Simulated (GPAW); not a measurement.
# MoI2O2 (model structure) sheet: optical absorption

A sheet has no bulk dielectric constant, so the results for MoI2O2 (model structure) are given per area. The structure is a model built here, which may or may not match a known phase. The cell given below was relaxed beforehand with the unnamed code.

Main program and level: GPAW 26.7.0; DFT, PBE, plane-wave PAW (GPAW data sets), scalar-relativistic, RPA, optical limit.

### Step 1. The starting structure

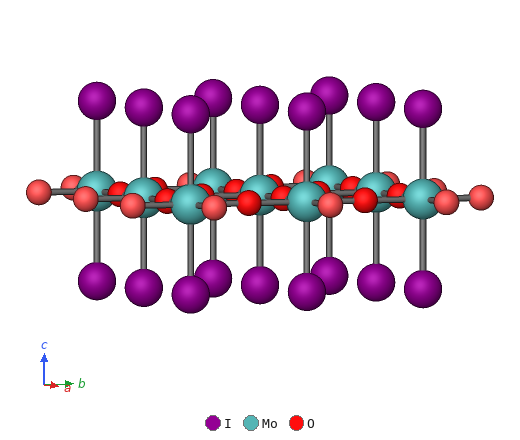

Start, viewed from the side, with the c axis up; iodine purple, molybdenum teal, oxygen red. 2×2×1 cells are drawn. Some periodic images of atoms are drawn too.

The cell holds 5 atoms: 2 I, 1 Mo and 2 O. Cell: a = 3.801 Å, b = 3.802 Å, c = 21.345 Å, α = 90.0°, β = 90.0°, γ = 90.0°. All W replaced by Mo in a single layer of WI2O2. Vacuum lies along c.

### Step 2. Ground state

The self-consistent density comes first; it also tells whether there is a gap, which decides the occupations and the need for a Drude term.

This step: DFT, PBE, plane-wave PAW (GPAW data sets), scalar-relativistic, ground state (GPAW 26.7.0).

gs.py reads:

```python
from ase import Atoms
from ase.dft.bandgap import bandgap
from gpaw import GPAW, PW, FermiDirac

atoms = Atoms(['I', 'I', 'Mo', 'O', 'O'],
              cell=[[3.80148353, 0.00000000, 0.00000000],
                    [0.00000000, 3.80157372, 0.00000000],
                    [0.00000000, 0.00000000, 21.34500075]],
              scaled_positions=[[1.00000000, 1.00000000, 0.62837344],
                                [0.00000000, 0.00000000, 0.37162656],
                                [0.00000000, 0.00000000, 0.50000000],
                                [0.50000000, 1.00000000, 0.50000000],
                                [0.00000000, 0.50000000, 0.50000000]],
              pbc=[True, True, False])
atoms.calc = GPAW(mode=PW(450), xc='PBE', kpts={'size': (6, 6, 1), 'gamma': True},
                  occupations=FermiDirac(0.05), maxiter=150, txt='gs.txt')
print('energy (eV)', atoms.get_potential_energy())
print('Fermi level (eV)', atoms.calc.get_fermi_level())
print('valence electrons', atoms.calc.get_number_of_electrons())
print('gap (eV)', bandgap(atoms.calc, output=None)[0])
print('direct gap (eV)', bandgap(atoms.calc, direct=True, output=None)[0])
atoms.calc.write('gs.gpw')
```

The run is started by

```
$ OMP_NUM_THREADS=1 python gs.py
```

Numbers of over 12 decimals in the logs are rounded to 6 here.

What it wrote:

```text
__  _  _
 | _ |_)|_||  |
 |__||  | ||/\| - 26.7.0

Versions:
  Python: 3.12.14
  ASE:    3.29.0
  Numpy:  2.5.5
  Scipy:  1.18.1
  Libxc:  7.0.0

Input parameters:
  mode=PW(ecut=450.000000),
  kpts=MonkhorstPack(size=(6, 6, 1), gamma=True),
  maxiter=150,
  occupations=Occupations(name='fermi-dirac', width=0.05, fixmagmom=False),
  xc=XC(name='PBE')

Diagonalizing LCAO Hamiltonian
Converting LCAO to pw mode
   .--------.
  /|        |
 * |        |
 | |        |
 | |        |
 | |        |
 | |        |
 | |        |
 | |        |
 | |        |
 | |        |
 | |        |
 I |        |
 | |        |
 |O|        |
 Mo| O      |
 | |        |
 | |        |
 I |        |
 | |        |
 | |        |
 | |        |
 | |        |
 | |        |
 | |        |
 | |        |
 | .--------.
 |/        /
 *--------*

Atoms  # Å, Bohr magnetons
|   | symbol |        x |        y |         z |    initial magnetic moments |
| 0 |      I | 3.801484 | 3.801574 | 13.412632 | ( 0.0000,  0.0000,  0.0000) |
| 1 |      I | 0.000000 | 0.000000 |  7.932369 | ( 0.0000,  0.0000,  0.0000) |
| 2 |     Mo | 0.000000 | 0.000000 | 10.672500 | ( 0.0000,  0.0000,  0.0000) |
| 3 |      O | 1.900742 | 3.801574 | 10.672500 | ( 0.0000,  0.0000,  0.0000) |
| 4 |      O | 0.000000 | 1.900787 | 10.672500 | ( 0.0000,  0.0000,  0.0000) |

Unit cell  # Å
| periodic |        x |        y |         z |   lengths |    angles |
|      yes | 3.801484 | 0.000000 |  0.000000 |  3.801484 | 90.000000 |
|      yes | 0.000000 | 3.801574 |  0.000000 |  3.801574 | 90.000000 |
|       no | 0.000000 | 0.000000 | 21.345001 | 21.345001 | 90.000000 |

Number of symmetries: 8
Symmetry operations  # r_c * U_cc + t_c -> r_c
|   | kind |            matrix            |
| 0 |  E   |  1, 0, 0,  0, 1, 0,  0, 0, 1 |
| 1 |  σ   |  1, 0, 0,  0, 1, 0,  0, 0,-1 |
| 2 |  σ   |  1, 0, 0,  0,-1, 0,  0, 0, 1 |
| 3 |  C2  |  1, 0, 0,  0,-1, 0,  0, 0,-1 |
| 4 |  σ   | -1, 0, 0,  0, 1, 0,  0, 0, 1 |
| 5 |  C2  | -1, 0, 0,  0, 1, 0,  0, 0,-1 |
| 6 |  C2  | -1, 0, 0,  0,-1, 0,  0, 0, 1 |
| 7 |  i   | -1, 0, 0,  0,-1, 0,  0, 0,-1 |

BZ-sampling:
  Number of BZ points: 36
  Number of IBZ points: 16

  Monkhorst-Pack size: [6, 6, 1]
  Monkhorst-Pack shift: [0.083333, 0.083333, 0.0]

K-points  # in reciprocal-cell coordinates
|     |                                coordinates |     weight |
|   0 | (  0.00000000,   0.00000000,   0.00000000) | 0.02777778 |
|   1 | (  0.00000000,   0.16666667,   0.00000000) | 0.05555556 |
|   2 | (  0.00000000,   0.33333333,   0.00000000) | 0.05555556 |
|   3 | (  0.00000000,   0.50000000,   0.00000000) | 0.02777778 |
|   4 | (  0.16666667,   0.00000000,   0.00000000) | 0.05555556 |
|   5 | (  0.16666667,   0.16666667,   0.00000000) | 0.11111111 |
|   6 | (  0.16666667,   0.33333333,   0.00000000) | 0.11111111 |
|   7 | (  0.16666667,   0.50000000,   0.00000000) | 0.05555556 |
|   8 | (  0.33333333,   0.00000000,   0.00000000) | 0.05555556 |
|   9 | (  0.33333333,   0.16666667,   0.00000000) | 0.11111111 |
| ... |                                            |            |
|  15 | (  0.50000000,   0.50000000,   0.00000000) | 0.02777778 |

Plane wave coefficients: 6761
Cutoff: 450.000000 eV

Spin-components: 1 (collinear spins)
Bands:           28
Projectors:      26
Spin-degeneracy: 2
Datatype:        complex128

Parallelization:
  kpt:    1
  domain: 1
  band:   1

Density:
  Valence electrons: 40.0
  Components: 1
  Grid points: [ 20  20 105]
  Charge: 0.0  # |e|

Potential:
  Grid points: [ 20  20 105]

species:
  I:
    name:    Iodine
    id:
    Z:       53.0
    valence: 7
    core:    46
    charge:  0.0  # [|e|]
    compensation charges:
      type: gauss
      rc: 0.37  # [Å]
      lmax: 2
    cutoffs:
      filter: 2.06  # [Å]
      core: 2.90  # [Å]
    projectors
    | kind |    occ | energy [eV] | rcut [Å] |
    |   5s |  2.000 |     -17.382 |    1.164 |
    |   5p |  5.000 |      -7.088 |    1.164 |
    |    s |        |       9.829 |    1.164 |
    |    p |        |      20.123 |    1.164 |
    |    d |        |       0.000 |    1.164 |

    Using partial waves for I as LCAO basis

  Mo:
    name:    Molybdenum
    id:
    Z:       42.0
    valence: 14
    core:    28
    charge:  0.0  # [|e|]
    compensation charges:
      type: gauss
      rc: 0.38  # [Å]
      lmax: 2
    cutoffs:
      filter: 2.16  # [Å]
      core: 1.42  # [Å]
    projectors
    | kind |    occ | energy [eV] | rcut [Å] |
    |   4s |  2.000 |     -64.307 |    1.238 |
    |   5s |  1.000 |      -4.084 |    1.238 |
    |   4p |  6.000 |     -38.491 |    1.296 |
    |   5p |  0.000 |      -1.044 |    1.296 |
    |   4d |  5.000 |      -3.754 |    1.296 |
    |    d |        |      23.458 |    1.296 |

    Using partial waves for Mo as LCAO basis

  O:
    name:    Oxygen
    id:
    Z:       8.0
    valence: 6
    core:    2
    charge:  0.0  # [|e|]
    compensation charges:
      type: gauss
      rc: 0.21  # [Å]
      lmax: 2
    cutoffs:
      filter: 1.17  # [Å]
      core: 0.83  # [Å]
    projectors
    | kind |    occ | energy [eV] | rcut [Å] |
    |   2s |  2.000 |     -23.961 |    0.688 |
    |   2p |  4.000 |      -9.029 |    0.598 |
    |    s |        |       3.251 |    0.688 |
    |    p |        |      18.182 |    0.598 |
    |    d |        |       0.000 |    0.619 |

    Using partial waves for O as LCAO basis

Reference energy: -501297.368566  # eV

eigensolver:
  PPCG
  Converge bands: occupied
  niter=2

density mixing:
  MSR1-Mixer
  Pratt-step length: 0.05
  Maximum mixing coefficient: 0.75
  Old densities: 10
  SVD Regularization: 0.005
  Good broyden scale: 1.0
  Trust region scale: 1.0
  Backstep threshold: 4.0
  History deletion threshold: 6.0
  Fourier metric: weight=20.0, sigma=0.015

occupation numbers:
  Fermi-Dirac:
    width: 0.0500  # eV

poisson solver:
  ecut: 3600.000000  # eV

xc functional:
  name: PBE with 2 nearest neighbor stencil

convergence criteria:
- Maximum [total energy] change in last 3 cyles: 0.0005 eV / valence electron
- Maximum integral of absolute [dens]ity change: 0.0001 electrons / valence electron
- Maximum integral of absolute [eigenst]ate change: 4e-08 eV^2 / valence electron
maximum number of iterations: 150

SCF iterations
|iter     |      energy | eigst |  dens |
|iter:   1||  -35.659525 | +0.02 |       |
|iter:   2||  -32.948910 | -1.31 | -0.84 |
|iter:   3||  -28.825499 | -0.45 | -0.93 |
|iter:   4||  -28.851207 | -1.14 | -1.39 |
|iter:   5||  -28.557545 | -2.10 | -1.30 |
|iter:   6||  -28.500898 | -2.25 | -1.58 |
|iter:   7||  -28.488248 | -2.84 | -2.11 |
|iter:   8||  -28.487980c| -3.68 | -2.54 |
|iter:   9||  -28.488098c| -4.94 | -3.07 |
|iter:  10||  -28.488040c| -5.79 | -3.61 |
|iter:  11||  -28.488017c| -6.34 | -3.86 |
|iter:  12||  -28.488001c| -7.03 | -4.18c|
|iter:  13||  -28.488008c| -7.60c| -4.83c|

Converged in 13 steps
SCF loop duration: 44.823 s (3.448 s/step)
Energy contributions relative to reference atoms: (reference = -501297.368566)

Energy contributions:
  Kinetic:          -4.797673
  Coulomb:          -4.121753
  Zero:             -0.448670
  External:          0.000000
  Xc:              -19.111787
  Entropy:          -0.016250
  Spinorbit:         0.000000
  ----------------------------
  Free energy:     -28.496133
  Extrapolated:    -28.488008

dipole moment: (-25.142387, -62.400064, 0.000194)  # |e|*Ang

Fermi level: -1.626
Eigenvalues  # (at kpt = [0.000, 0.000, 0.000])
| band index |      eig [eV] | occ [0-2] |
|          0 |       -64.465 |     2.000 |
|        ... |               |           |
|         13 |        -4.128 |     2.000 |
|         14 |        -4.128 |     2.000 |
|         15 |        -3.383 |     2.000 |
|         16 |        -3.383 |     2.000 |
|         17 |        -3.309 |     2.000 |
|         18 |        -2.602 |     2.000 |
|         19 |        -1.942 |     1.996 |
|         20 |        -1.942 |     1.996 |
|         21 |        -1.253 |     0.001 |
|         22 |        -1.253 |     0.001 |
|         23 |         0.132 |     0.000 |
|         24 |         1.501 |     0.000 |
|         25 |         3.114 |     0.000 |
|         26 |         3.204 |     0.000 |
|         27 |         3.862 |     0.000 |

No gap
No difference between direct/indirect transitions
vacuum-level: 3.645  # V

--- standard output ---
energy (eV) -28.488008
Fermi level (eV) -1.625814
valence electrons 40.0
gap (eV) 0.0
direct gap (eV) 0.0
```

It took 47 s on 1 thread of Arm Neoverse V2, shared host; peak memory 0.27 GiB.

Read-outs, printed or worked out from the files:

```
energy       : -28.49 eV
Fermi energy : -1.626 eV
electrons    : 40
```

There are states at the Fermi level within the smearing, so the occupations stay smeared and the carriers get a Drude term.

### Step 3. Bands for the response

At the fixed density, many empty bands are solved on the mesh of the response, since the spectrum sums over them.

This step: DFT, PBE, plane-wave PAW (GPAW data sets), scalar-relativistic, bands at fixed density (GPAW 26.7.0).

nscf.py reads:

```python
from ase.dft.bandgap import bandgap
from gpaw import GPAW, FermiDirac

calc = GPAW('gs.gpw').fixed_density(kpts={'size': (18, 18, 1), 'gamma': True}, nbands=55, convergence={'bands': 49},
                                    occupations=FermiDirac(0.05), txt='nscf.txt')
print('gap (eV)', bandgap(calc, output=None)[0])
print('direct gap (eV)', bandgap(calc, direct=True, output=None)[0])
calc.write('full.gpw', mode='all')
```

The run is started by

```
$ OMP_NUM_THREADS=1 python nscf.py
```

What it wrote:

```text
Diagonalizing LCAO Hamiltonian
Converting LCAO to pw mode
convergence criteria:
- Maximum integral of absolute [eigenst]ate change: 4e-08 eV^2 / valence electron
maximum number of iterations: 150

SCF iterations
|iter     |      energy | eigst |  dens |
|iter:   1||             | +3.07 |       |
|iter:   2||             | +1.73 |       |
|iter:   3||             | +0.85 |       |
|iter:   4||             | -0.20 |       |
|iter:   5||             | -1.11 |       |
|iter:   6||             | -2.05 |       |
|iter:   7||             | -2.82 |       |
|iter:   8||             | -3.64 |       |
|iter:   9||             | -4.36 |       |
|iter:  10||             | -5.13 |       |
|iter:  11||             | -5.80 |       |
|iter:  12||             | -6.50 |       |
|iter:  13||             | -7.06 |       |
|iter:  14||             | -7.56c|       |
SCF steps: 14
  __  _  _
 | _ |_)|_||  |
 |__||  | ||/\| - 26.7.0

Versions:
  Python: 3.12.14
  ASE:    3.29.0
  Numpy:  2.5.5
  Scipy:  1.18.1
  Libxc:  7.0.0

Input parameters:
  mode=PW(ecut=450.000000),
  convergence={'bands': 49},
  gpts=array([ 20,  20, 105]),
  kpts=MonkhorstPack(size=(18, 18, 1), gamma=True),
  maxiter=150,
  nbands=55,
  occupations=Occupations(name='fermi-dirac', width=0.05, fixmagmom=False),
  parallel={},
  xc=XC(name='PBE')

--- standard output ---
gap (eV) 0.0
direct gap (eV) 0.0
```

Elapsed: 9.7 min, on 1 thread; peak memory 0.99 GiB.

### Step 4. Dielectric function, RPA

Local fields let the induced charge screen the field inside the cell, which as a rule lowers ε, most along directions where the density is uneven.

This step: DFT, PBE, plane-wave PAW (GPAW data sets), scalar-relativistic, RPA, optical limit (GPAW 26.7.0).

df.py reads:

```python
from gpaw.response.df import DielectricFunction

df = DielectricFunction('full.gpw', frequencies={'type': 'nonlinear', 'domega0': 0.03, 'omega2': 8},
                        ecut=80,
                        eta=0.2,
                        nbands=49,
                        truncation='2D',
                        rate=0.05,
                        txt='df.txt')
for direction in ['x', 'y', 'z']:
    df.get_polarizability(xc='RPA', direction=direction, filename=f'df_{direction}.csv')
```

The run is started by

```
$ OMP_NUM_THREADS=1 python df.py
```

What it wrote:

```text
Using integrator: PointIntegrator
NonLinearFrequencyDescriptor(from 0.000 to 77.986 eV, 517 points)
Nonperiodic BCs:  [False False  True]
Using integrator: PointIntegrator
NonLinearFrequencyDescriptor(from 0.000 to 77.986 eV, 517 points)
Nonperiodic BCs:  [False False  True]
Using integrator: PointIntegrator

Calculating chi0 body with:
    Ground state adapter containing:
    Number of spins: 1
    Number of kpoints: 324
    Number of irreducible kpoints: 100
    Number of completely occupied states: 18
    Number of partially occupied states: 23

    Linear response parametrization:
    q_c: [0.0, 0.0, 0.0]
    Number of frequency points: 517
    Planewave cutoff: 80.0
    Number of bands: 49
    Number of planewaves: 491
    Broadening (eta): 0.2

Integrating chi0 body.

Symmetries of q_c:
    Direct symmetries (Uq -> q): 8
    Indirect symmetries (TUq -> q): 0
In total 8 allowed symmetries.

100 groups of equivalent kpoints. 69.135802% reduction.

Integral kind: spectral function

Calculating chi0 optical extensions with:
    Ground state adapter containing:
    Number of spins: 1
    Number of kpoints: 324
    Number of irreducible kpoints: 100
    Number of completely occupied states: 18
    Number of partially occupied states: 23

    Linear response parametrization:
    Number of frequency points: 517
    Planewave cutoff: 80.0
    Number of bands: 49
    Number of planewaves: 491
    Broadening (eta): 0.2
Integrating chi0 head and wings.

Symmetries of q_c:
    Direct symmetries (Uq -> q): 8
    Indirect symmetries (TUq -> q): 0
In total 8 allowed symmetries.

100 groups of equivalent kpoints. 69.135802% reduction.

Integral kind: spectral function wings

Calculating drude chi0 with:
    Number of frequency points:517
    Plasma frequency decay rate: 0.05 eV

    Ground state adapter containing:
    Number of spins: 1
    Number of kpoints: 324
    Number of irreducible kpoints: 100
    Number of completely occupied states: 18
    Number of partially occupied states: 23

Symmetries of q_c:
    Direct symmetries (Uq -> q): 8
    Indirect symmetries (TUq -> q): 0
In total 8 allowed symmetries.

100 groups of equivalent kpoints. 69.135802% reduction.

Integral kind: intraband
Plasma frequency:
[[1.32+0.j 0.  +0.j 0.  +0.j]
 [0.  +0.j 1.32+0.j 0.  +0.j]
 [0.  +0.j 0.  +0.j 0.  +0.j]]
```

Run time: 5 min. Hardware: 1 thread; peak memory 6 GiB.

Numbers from this step:

| Property | Result |
| --- | --- |
| strongest absorbance peak | 1.317 eV |
| peak absorbance | 14.96 % |

Some rows of df_x.csv (energy; Re and Im without local fields; Re and Im with them):

```text
0.000000, 1196.989952, 0.000000, 1196.584924, 0.000000
0.273828, -24.516260, 14.859221, -24.934715, 14.836875
0.555532, 2.599480, 3.807772, 2.129153, 3.737707
0.845458, 10.678047, 5.187257, 10.093843, 4.939675
1.143969, 12.735503, 17.303744, 12.594467, 16.311649
1.451455, -5.257154, 15.368517, -4.971762, 15.604834
1.768324, -4.898929, 7.694194, -4.978510, 7.941426
2.095014, -3.552579, 3.505978, -3.911644, 3.529229
2.431988, -1.852126, 2.538315, -2.034527, 2.462096
2.779740, -0.876537, 1.807676, -1.075884, 1.798833
3.138794, -0.401182, 1.608726, -0.607144, 1.608200
3.509712, 0.114449, 1.566482, -0.086653, 1.564204
3.893091, 0.437166, 1.458412, 0.221641, 1.469473
4.289570, 0.513723, 1.491713, 0.305271, 1.536987
4.699832, 0.397619, 1.190725, 0.103230, 1.326446
5.124608, 0.872961, 0.981452, 0.449310, 1.092907
5.564682, 1.181939, 1.258630, 0.653758, 1.325200
6.020896, 1.013383, 1.279837, 0.404337, 1.267224
6.494155, 1.418637, 1.161380, 0.699185, 1.061704
6.985432, 2.043215, 1.584319, 1.114335, 1.248248
7.495775, 1.900789, 2.305880, 0.991459, 1.580818
8.026317, 1.474030, 3.428630, 0.988876, 2.073200
8.578281, 0.284694, 3.369572, 0.438466, 2.263811
9.152991, -0.115587, 3.110635, 0.026900, 2.267582
```

The absorbance of the free sheet, E ∥ x or y has structure finer than the step of the table below, so its rows give means over 1 eV, whole bins alone (the curve runs from 0.305 to 9.48 eV). Peaks (eV: height): 1.3: 15.0, 9.2: 11.6.

Absorbance of the free sheet, E ∥ x or y against photon energy; means over each step:

```csv
photon energy (eV),"absorbance of the free sheet, E ∥ x or y (%)"
1,7.04
2,6.16
3,3.20
4,3.70
5,3.75
6,4.49
7,5.48
8,9.12
```

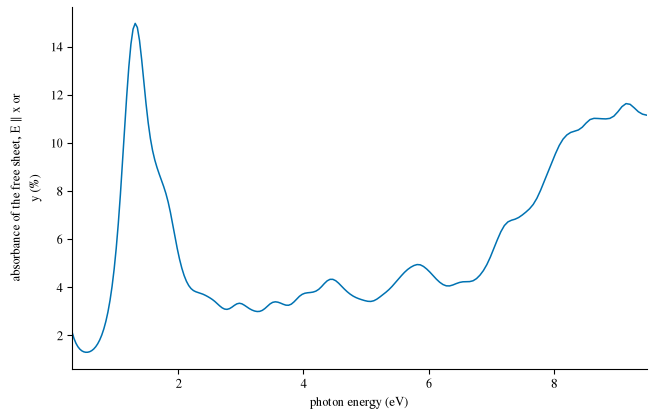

Absorbance of the free sheet, E ∥ x or y, plotted against photon energy.

The Im polarisability per area has structure finer than the step of the table below, so its rows give means over 0.5 eV, whole bins alone (the curve runs from 0.305 to 9.48 eV). Peaks (eV: height): E ∥ x or y 1.28: 21.4; E ∥ z 7.50: 0.376.

The Im polarisability per area by photon energy; means over each step:

```csv
photon energy (eV),E ∥ x or y (Å),E ∥ z (Å)
1.0,10.4,0.00588
1.5,14.4,0.0111
2.0,4.92,0.0225
2.5,2.31,0.0186
3.0,1.72,0.0108
3.5,1.50,0.0142
4.0,1.48,0.0241
4.5,1.50,0.0305
5.0,1.15,0.0301
5.5,1.28,0.0318
6.0,1.27,0.0659
6.5,1.05,0.137
7.0,1.29,0.280
7.5,1.60,0.358
8.0,2.02,0.224
8.5,2.23,0.194
9.0,2.23,0.203
```

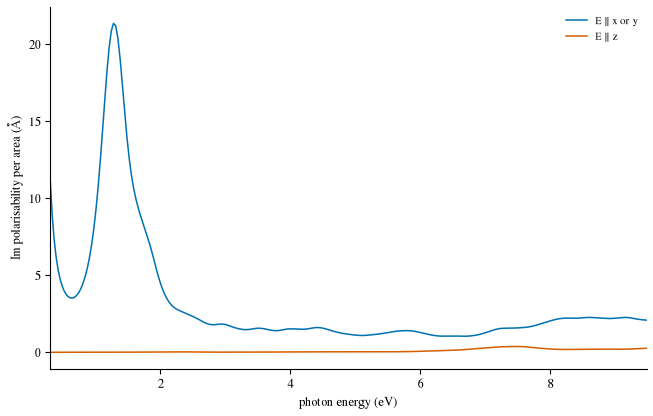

Im polarisability per area against photon energy.

Table of Re polarisability per area by photon energy:

```csv
photon energy (eV),E ∥ x or y (Å),E ∥ z (Å)
0.5,-0.276,0.549
1.0,13.2,0.553
1.5,-5.43,0.558
2.0,-4.68,0.556
2.5,-1.86,0.547
3.0,-0.740,0.565
3.5,-0.0874,0.581
4.0,0.223,0.597
4.5,0.138,0.607
5.0,0.321,0.627
5.5,0.658,0.665
6.0,0.409,0.725
6.5,0.702,0.773
7.0,1.12,0.782
7.5,0.992,0.610
8.0,1.01,0.528
8.5,0.516,0.613
9.0,0.178,0.638
```

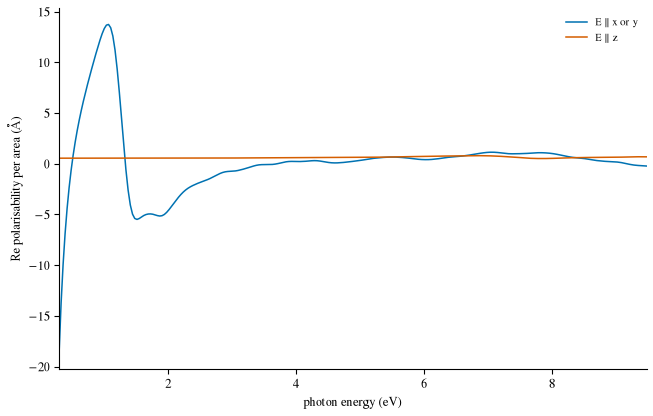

Re polarisability per area against photon energy.

### Step 5. Outcome

```yaml
strongest_absorbance_peak: 1.32 eV
peak_absorbance: 15.0 %
```

At this level (PBE, RPA) the MoI2O2 sheet is metallic or nearly so and absorbs 3.9 % of green light at normal incidence. In the base run the highest peak of the absorbance, the carriers’ rise at the lowest energies apart, is 15.0 % of normally incident light, at 1.32 eV (E ∥ x, up to 9 eV). The carriers' damping of 0.05 eV is typed, not computed; it shapes the response at the lowest energies. The run has no spin polarisation; magnetic order or correlation, untested here, could change the spectrum. Spin-orbit coupling is left out although heavy atoms are present. The sum runs over mesh points, so small or evenly spaced maxima can still be ripples of the mesh. The curves end at 9 eV, about where the summed bands run out. GPAW gives the polarisability directly, with the Coulomb interaction cut off across the sheet. In this version of GPAW the matrix elements of the optical limit are incomplete, which can lower ε − 1 by up to a tenth where first-row anions or d states rule, and shift it by more in d metals. GPAW's carrier term has the form −ωp²/(ω + i·rate)², which damps like twice the rate and fails at low energy, so the curves leave the lowest energies out.

[Machine, clock and banner lines and Python warnings are left out of the logs.]

[Logs are printed without paths, hosts, clocks, repeated set-up lines and the standing remarks that a program may print on its own settings, such as how far it seeks lower states.]

[Hosts, paths, dates, database ids (printed as entryN), source tags and the programs' standing remarks are cut or masked in the printed files.]
